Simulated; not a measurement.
Geometry relaxation, with input and output: C2H8OZn (part 1 of 2)

- system: C2H8OZn
- method: RKS PBE0-D4/def2-TZVP

The geometry is a transition state displaced along its imaginary mode. The reaction was set up to form Zn1–O5 and C2–H4 and to break Zn1–C2 and H4–O5 (atoms counted from 1 in the order of the input); sticks are drawn by distance alone. Figures and captions count atoms from 1; the log counts them from 0 in places.

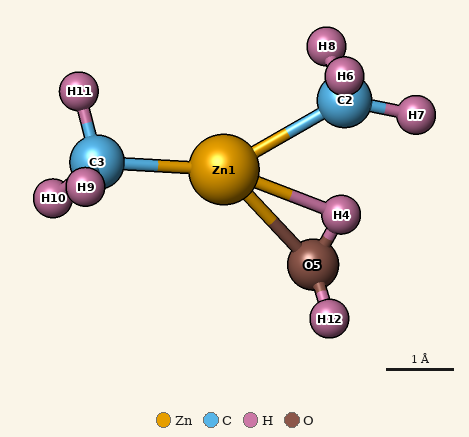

*The starting structure (ball-and-stick view, seen at a tilt; atoms are numbered from 1 in the order of the input). Sticks mark near contacts.*

Input file
```yaml
crystal:
  periodic: [false, false, false]
  atoms:
    - {symbol: Zn, position_ang: [-0.189727, -0.269822, -0.129354]}
    - {symbol: C, position_ang: [0.722184, 1.150731, 1.081682]}
    - {symbol: C, position_ang: [-0.322465, -2.181112, -0.525864]}
    - {symbol: H, position_ang: [-0.331939, 1.664228, -0.248677]}
    - {symbol: O, position_ang: [-0.978176, 1.533325, -0.860200]}
    - {symbol: H, position_ang: [1.755483, 0.826967, 0.969089]}
    - {symbol: H, position_ang: [0.771523, 2.263069, 1.152029]}
    - {symbol: H, position_ang: [0.333650, 0.833510, 2.048326]}
    - {symbol: H, position_ang: [0.380450, -2.471698, -1.310146]}
    - {symbol: H, position_ang: [-1.320602, -2.505376, -0.819535]}
    - {symbol: H, position_ang: [-0.039666, -2.715499, 0.386520]}
    - {symbol: H, position_ang: [-0.780716, 1.871677, -1.743869]}
basis:
  gaussian: {orbitals: def2-TZVP}
hamiltonian: {xc: pbe0, dispersion: d4}
relax: {f_tol: 0.005, max_steps: 200}
```

Run as:
```bash
dft run in.yaml --threads 8 --pin off --events-out ev --progress --plain --max-ram 19148MiB
```

Output
```
Functional definition: PBE0
  name "PBE0"
  cite "Adamo & Barone, J. Chem. Phys. 110, 6158 (1999) doi:10.1063/1.478522"
  cite "Perdew, Burke & Ernzerhof, Phys. Rev. Lett. 77, 3865 (1996) doi:10.1103/PhysRevLett.77.3865"
  parent pbe
  parameter a = 0.25
  parameter kappa = 0.804
  parameter beta = 0.06672455060314922
  exchange = (1 - a)*pbe_x(kappa = kappa, mu = beta*pi^2/3) + a*exact_x
  correlation = pbe_c(beta = beta)
1404 factors; their error is unknown
mean field evaluation 1: about -52644.7884 eV, gradient 9.2e1 eV
mean field evaluation 2: about -52632.8543 eV, gradient 1.3e2 eV
mean field evaluation 4: about -52660.3464 eV, gradient 6.4e0 eV
mean field evaluation 8: about -52660.4028 eV, gradient 3.3e-1 eV
mean field evaluation 16: about -52660.4795 eV, gradient 3.7e-4 eV
mean field -52660.47947949 eV, -1935.2369263162 hartree, gradient 5.0e-5 eV, S^2 0.000000; 0 other end points of the search recorded, 0 dependent functions left out
the calculation of the forces begins
reference -52660.47951397 eV, -1935.2369275832 hartree; 29, 29 occupied and 160, 160 virtual orbitals, 1404 factors
relax step   1: F+E_penalty+E_count = -52660.62850607 eV  Δ(F+E_penalty+E_count) = +0.000e0 eV  max|allowed force component| = 4.849e0 eV/Å  Δτ_max = 0.0000 Å  (29 SCF iters, accepted)
these checks for a lower state are left out or cut short: starts, cluster_reference, orbital_swaps, neighbouring_geometries, increment
1404 factors; their error is unknown
mean field -52661.04620113 eV, -1935.2577529523 hartree, gradient 1.7e-5 eV, S^2 0.000000; 0 other end points of the search recorded, 0 dependent functions left out
[... from here on the field's lines of each further geometry are left out, up to the last ...]
relax step   2: F+E_penalty+E_count = -52661.19331298 eV  Δ(F+E_penalty+E_count) = -5.648e-1 eV  max|allowed force component| = 7.042e-1 eV/Å  Δτ_max = 0.1940 Å  (30 SCF iters, accepted)
relax step   3: F+E_penalty+E_count = -52661.36379163 eV  Δ(F+E_penalty+E_count) = -1.705e-1 eV  max|allowed force component| = 8.931e-1 eV/Å  Δτ_max = 0.2000 Å  (31 SCF iters, accepted)
relax step   4: F+E_penalty+E_count = -52661.44628747 eV  Δ(F+E_penalty+E_count) = -8.250e-2 eV  max|allowed force component| = 1.362e0 eV/Å  Δτ_max = 0.1947 Å  (31 SCF iters, accepted)
relax step   5: F+E_penalty+E_count = -52661.48180477 eV  Δ(F+E_penalty+E_count) = -3.552e-2 eV  max|allowed force component| = 1.447e0 eV/Å  Δτ_max = 0.1929 Å  (31 SCF iters, accepted)
relax step   6: F+E_penalty+E_count = -52661.55503362 eV  Δ(F+E_penalty+E_count) = -7.323e-2 eV  max|allowed force component| = 1.206e-1 eV/Å  Δτ_max = 0.2000 Å  (30 SCF iters, accepted)
relax step   7: F+E_penalty+E_count = -52661.57162701 eV  Δ(F+E_penalty+E_count) = -1.659e-2 eV  max|allowed force component| = 2.454e-1 eV/Å  Δτ_max = 0.2000 Å  (29 SCF iters, accepted)
relax step   8: F+E_penalty+E_count = -52661.58379939 eV  Δ(F+E_penalty+E_count) = -1.217e-2 eV  max|allowed force component| = 9.338e-2 eV/Å  Δτ_max = 0.1998 Å  (30 SCF iters, accepted)
relax step   9: F+E_penalty+E_count = -52661.58730144 eV  Δ(F+E_penalty+E_count) = -3.502e-3 eV  max|allowed force component| = 1.658e-2 eV/Å  Δτ_max = 0.0801 Å  (30 SCF iters, accepted)
relax step  10: F+E_penalty+E_count = -52661.57524245 eV  Δ(F+E_penalty+E_count) = +1.206e-2 eV  max|allowed force component| = 6.937e-1 eV/Å  Δτ_max = 0.1957 Å  (29 SCF iters, rejected (line search))
relax step  11: F+E_penalty+E_count = -52661.58940887 eV  Δ(F+E_penalty+E_count) = -2.107e-3 eV  max|allowed force component| = 1.218e-2 eV/Å  Δτ_max = 0.0752 Å  (30 SCF iters, accepted)
relax step  12: F+E_penalty+E_count = -52661.59058100 eV  Δ(F+E_penalty+E_count) = -1.172e-3 eV  max|allowed force component| = 1.393e-1 eV/Å  Δτ_max = 0.0975 Å  (29 SCF iters, accepted)
relax step  13: F+E_penalty+E_count = -52661.59189755 eV  Δ(F+E_penalty+E_count) = -1.317e-3 eV  max|allowed force component| = 1.816e-1 eV/Å  Δτ_max = 0.0606 Å  (31 SCF iters, accepted)
relax step  14: F+E_penalty+E_count = -52661.59355296 eV  Δ(F+E_penalty+E_count) = -1.655e-3 eV  max|allowed force component| = 5.486e-2 eV/Å  Δτ_max = 0.0620 Å  (31 SCF iters, accepted)
relax step  15: F+E_penalty+E_count = -52661.59055943 eV  Δ(F+E_penalty+E_count) = +2.994e-3 eV  max|allowed force component| = 2.974e-1 eV/Å  Δτ_max = 0.1458 Å  (30 SCF iters, rejected (line search))
relax step  16: F+E_penalty+E_count = -52661.59480566 eV  Δ(F+E_penalty+E_count) = -1.253e-3 eV  max|allowed force component| = 6.558e-2 eV/Å  Δτ_max = 0.0711 Å  (30 SCF iters, accepted)
relax step  17: F+E_penalty+E_count = -52661.59458634 eV  Δ(F+E_penalty+E_count) = +2.193e-4 eV  max|allowed force component| = 1.814e-1 eV/Å  Δτ_max = 0.0949 Å  (31 SCF iters, rejected (line search))
relax step  18: F+E_penalty+E_count = -52661.59431787 eV  Δ(F+E_penalty+E_count) = +4.878e-4 eV  max|allowed force component| = 8.796e-2 eV/Å  Δτ_max = 0.0447 Å  (30 SCF iters, rejected (line search))
relax step  19: F+E_penalty+E_count = -52661.59532698 eV  Δ(F+E_penalty+E_count) = -5.213e-4 eV  max|allowed force component| = 4.961e-3 eV/Å  Δτ_max = 0.0217 Å  (32 SCF iters, accepted)
relax step  20: F+E_penalty+E_count = -52661.59601773 eV  Δ(F+E_penalty+E_count) = -6.908e-4 eV  max|allowed force component| = 1.786e-2 eV/Å  Δτ_max = 0.0492 Å  (30 SCF iters, accepted)
relax step  21: F+E_penalty+E_count = -52661.59655789 eV  Δ(F+E_penalty+E_count) = -5.402e-4 eV  max|allowed force component| = 8.195e-2 eV/Å  Δτ_max = 0.0731 Å  (29 SCF iters, accepted)
relax step  22: F+E_penalty+E_count = -52661.59711376 eV  Δ(F+E_penalty+E_count) = -5.559e-4 eV  max|allowed force component| = 5.308e-2 eV/Å  Δτ_max = 0.0335 Å  (31 SCF iters, accepted)
relax step  23: F+E_penalty+E_count = -52661.59768624 eV  Δ(F+E_penalty+E_count) = -5.725e-4 eV  max|allowed force component| = 2.273e-2 eV/Å  Δτ_max = 0.0508 Å  (30 SCF iters, accepted)
relax step  24: F+E_penalty+E_count = -52661.59678764 eV  Δ(F+E_penalty+E_count) = +8.986e-4 eV  max|allowed force component| = 1.143e-1 eV/Å  Δτ_max = 0.1105 Å  (30 SCF iters, rejected (line search))
relax step  25: F+E_penalty+E_count = -52661.59109680 eV  Δ(F+E_penalty+E_count) = +6.589e-3 eV  max|allowed force component| = 4.427e-1 eV/Å  Δτ_max = 0.0244 Å  (30 SCF iters, rejected (line search))
relax step  26: F+E_penalty+E_count = -52661.59782962 eV  Δ(F+E_penalty+E_count) = -1.434e-4 eV  max|allowed force component| = 4.051e-3 eV/Å  Δτ_max = 0.0119 Å  (32 SCF iters, accepted)
relax step  27: F+E_penalty+E_count = -52661.59810339 eV  Δ(F+E_penalty+E_count) = -2.738e-4 eV  max|allowed force component| = 1.702e-2 eV/Å  Δτ_max = 0.0472 Å  (29 SCF iters, accepted)
relax step  28: F+E_penalty+E_count = -52661.59808181 eV  Δ(F+E_penalty+E_count) = +2.159e-5 eV  max|allowed force component| = 5.784e-2 eV/Å  Δτ_max = 0.0578 Å  (30 SCF iters, rejected (line search))
relax step  29: F+E_penalty+E_count = -52661.59824918 eV  Δ(F+E_penalty+E_count) = -1.458e-4 eV  max|allowed force component| = 7.803e-3 eV/Å  Δτ_max = 0.0282 Å  (31 SCF iters, accepted)
relax step  30: F+E_penalty+E_count = -52661.59832020 eV  Δ(F+E_penalty+E_count) = -7.102e-5 eV  max|allowed force component| = 2.789e-2 eV/Å  Δτ_max = 0.0451 Å  (30 SCF iters, accepted)
relax step  31: F+E_penalty+E_count = -52661.59837986 eV  Δ(F+E_penalty+E_count) = -5.966e-5 eV  max|allowed force component| = 9.250e-3 eV/Å  Δτ_max = 0.0029 Å  (33 SCF iters, accepted)
relax step  32: F+E_penalty+E_count = -52661.59839642 eV  Δ(F+E_penalty+E_count) = -1.656e-5 eV  max|allowed force component| = 4.960e-4 eV/Å  Δτ_max = 0.0049 Å  (33 SCF iters, accepted)
the calculation of the forces begins
reference -52661.45212802 eV, -1935.2726704905 hartree; 29, 29 occupied and 160, 160 virtual orbitals, 1404 factors
relax step  33: F+E_penalty+E_count = -52661.59841341 eV  Δ(F+E_penalty+E_count) = -1.699e-5 eV  max|allowed force component| = 1.384e-3 eV/Å  Δτ_max = 0.0140 Å  (31 SCF iters, accepted)
1404 factors; their error is unknown
mean field evaluation 256: about -52661.3748 eV, gradient 3.5e-1 eV
```

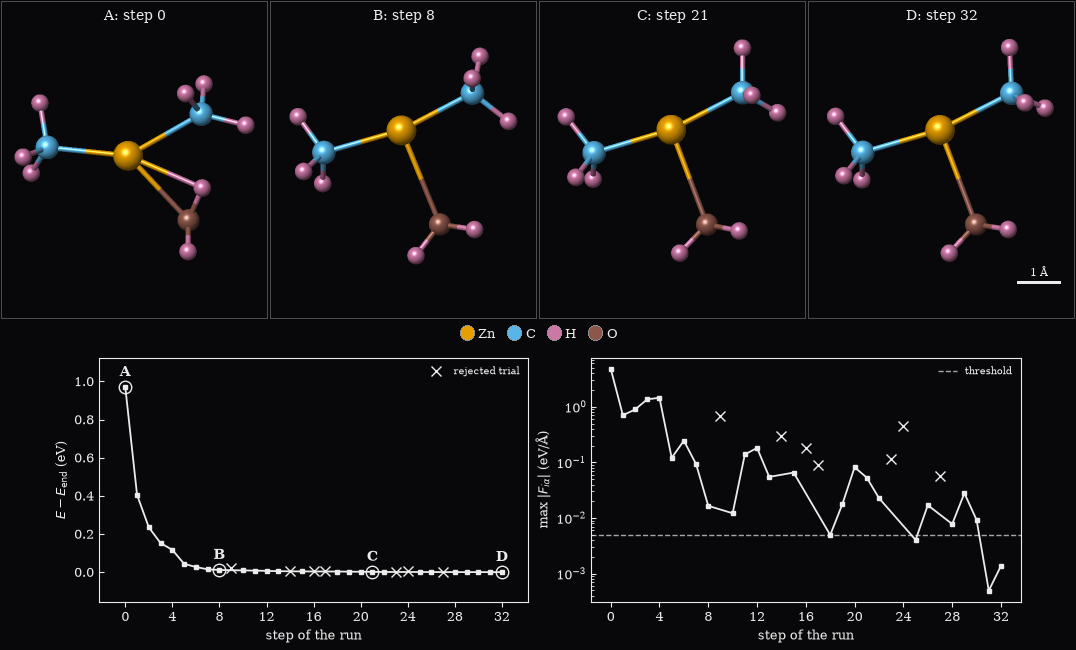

*Frames of the relaxation (ball-and-stick view, seen at a tilt) above the curves, on which the letters mark them (the first geometry is step 0 here and step 1 in the log).*

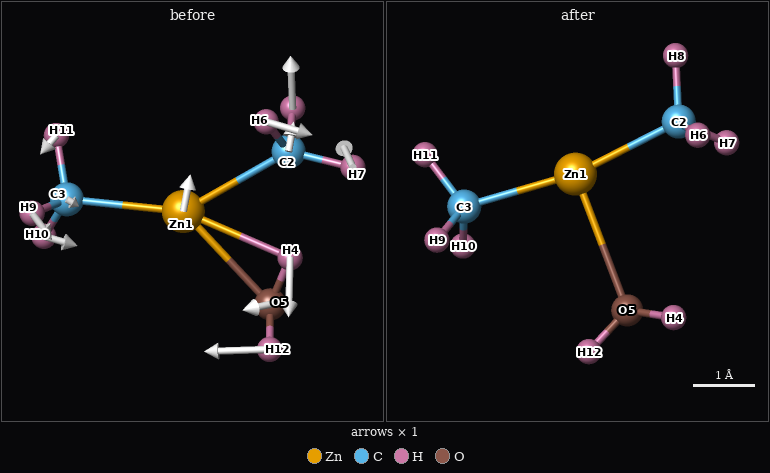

*Before (left) and after (right) the relaxation, at one scale (ball-and-stick view, seen at a tilt). The white arrows give the displacements, at true length.*

The atom that moves furthest after the best rigid fit is H4 (1.10 Å). Largest moves by element: H 1.10 Å, Zn 0.63 Å, O 0.54 Å, C 0.51 Å. Distances before and after: Zn1–H4 1.943 → 2.961 Å, Zn1–O5 2.099 → 2.410 Å, Zn1–C2 2.078 → 1.958 Å, H4–O5 0.899 → 0.961 Å. Among the angles that change: Zn1–O5–H4 67.6° → 116.0°, C3–Zn1–O5 138.0° → 95.3°, Zn1–C2–H7 137.6° → 110.8°. Over 32 geometry steps the energy falls by 0.970 eV. Largest force component: 4.8 eV/Å at the start, 0.0014 eV/Å at the end. The line search rejected the trial steps at points 9, 14, 16, 17, 23, 24, 27 (counted from 0) and went back. (Atoms are counted from 1 in the order of the input.)

```
mean field -52661.45209342 eV, -1935.2726692188 hartree, gradient 1.5e-5 eV, S^2 0.000000; 1 other end points of the search recorded, 0 dependent functions left out
the calculation of the forces begins
reference -52661.45212802 eV, -1935.2726704905 hartree; 29, 29 occupied and 160, 160 virtual orbitals, 1404 factors
Total energy: -52661.59844802 eV, -1935.2780476512 hartree
Atom 0 at     0.140183    -0.345234     0.397317 Å, force     0.000901     0.001087    -0.000786 eV/Å
Atom 1 at     0.900165     1.033677     1.560689 Å, force    -0.001384    -0.000855    -0.000225 eV/Å
Atom 2 at    -0.459738    -1.953976    -0.542806 Å, force    -0.000866    -0.000608     0.000175 eV/Å
Atom 3 at    -0.336524     2.057370    -1.265725 Å, force     0.000167     0.000215    -0.000391 eV/Å
Atom 4 at    -0.774547     1.204362    -1.206486 Å, force    -0.000342    -0.000533     0.000852 eV/Å
Atom 5 at     1.696240     1.586376     1.050805 Å, force     0.000762     0.000709    -0.000562 eV/Å
Atom 6 at     0.134026     1.757387     1.856012 Å, force    -0.000422     0.000419     0.000341 eV/Å
Atom 7 at     1.329827     0.617640     2.475264 Å, force     0.000747    -0.000522     0.000939 eV/Å
Atom 8 at     0.020380    -2.041336    -1.523172 Å, force     0.000156    -0.000077     0.000352 eV/Å
Atom 9 at    -1.541414    -1.925880    -0.707624 Å, force     0.000370    -0.000028    -0.000107 eV/Å
Atom 10 at    -0.234679    -2.869059     0.010564 Å, force    -0.000245     0.000281    -0.000315 eV/Å
Atom 11 at    -0.873920     0.878674    -2.104837 Å, force     0.000157    -0.000088    -0.000274 eV/Å
Dipole moment:    -0.022173     0.392400    -0.539603 e Å
```

Trajectory as extended XYZ (Å, eV, eV/Å), 18 of the 33 frames kept, from step=1 to step=33
```
12
Properties=species:S:1:pos:R:3:forces:R:3 step=1 energy=-52660.62851
Zn   -0.1897   -0.2698   -0.1294    0.4840  -0.4719   0.5899
C     0.7222    1.1507    1.0817    0.2624  -0.0725   0.2775
C    -0.3225   -2.1811   -0.5259   -0.0049   0.1252   0.0198
H    -0.3319    1.6642   -0.2487    3.8441   1.7972   3.2120
O    -0.9782    1.5333   -0.8602   -4.8494  -0.6139  -4.7497
H     1.7555    0.8270    0.9691    0.2920  -0.0671   0.3767
H     0.7715    2.2631    1.1520   -0.2907  -0.6123  -0.4088
H     0.3337    0.8335    2.0483    0.2648  -0.0956   0.3577
H     0.3805   -2.4717   -1.3101   -0.0124   0.0043  -0.0257
H    -1.3206   -2.5054   -0.8195   -0.0475   0.0029  -0.0263
H    -0.0397   -2.7155    0.3865   -0.0314  -0.0319  -0.0545
H    -0.7807    1.8717   -1.7439    0.0891   0.0356   0.4315
12
Properties=species:S:1:pos:R:3:forces:R:3 step=3 energy=-52661.36379
Zn    0.0004   -0.2899    0.0494   -0.0720  -0.8931   0.0169
C     0.8022    1.0639    1.2208    0.2428  -0.0463   0.1482
C    -0.3373   -2.1335   -0.5493    0.0938   0.0700   0.0568
H    -0.4269    1.8204   -0.3781   -0.5620  -0.0658  -0.4617
O    -1.0347    1.3733   -1.0117    0.3320   0.6524   0.1883
H     1.8816    0.9032    1.1649    0.1158   0.0214   0.1152
H     0.6602    2.1266    1.0259   -0.0661   0.3002  -0.0157
H     0.4985    0.9013    2.2580    0.0106  -0.0138   0.0142
H     0.3439   -2.4373   -1.3497   -0.0010   0.0419  -0.0135
H    -1.3541   -2.3584   -0.8776   -0.0309   0.1517  -0.0046
H    -0.1230   -2.7781    0.3089   -0.0049  -0.0789  -0.0167
H    -0.9109    1.8085   -1.8615   -0.0581  -0.1397  -0.0275
12
Properties=species:S:1:pos:R:3:forces:R:3 step=5 energy=-52661.48181
Zn    0.1032   -0.3482    0.1831   -0.0392  -0.1506   0.0444
C     0.8861    1.0517    1.3314    0.0942  -0.0174  -0.0396
C    -0.3346   -2.1099   -0.5554   -0.0147  -0.0859   0.0844
H    -0.5180    1.9867   -0.5839   -1.0191  -1.1149  -0.7951
O    -1.0797    1.3117   -1.0667    1.0408   1.4472   0.2126
H     1.9754    0.9472    1.3096    0.0305  -0.0164   0.0538
H     0.6859    2.1011    1.0954   -0.0886   0.0612  -0.0765
H     0.5712    0.9111    2.3689   -0.0033  -0.0389   0.0266
H     0.3177   -2.3715   -1.3948   -0.0079   0.0299   0.0102
H    -1.3704   -2.1884   -0.9052    0.0996   0.0687   0.0598
H    -0.1826   -2.8747    0.2199   -0.0480   0.0966  -0.1451
H    -1.0542    1.5830   -2.0022   -0.0444  -0.2794   0.5644
```

Run time: the PBE0-D4/def2-TZVP run behind this (12 atoms in its input) needed 59 s of wall time on 8 threads of Arm Neoverse V1. The host was shared with other jobs. The program was a development build.
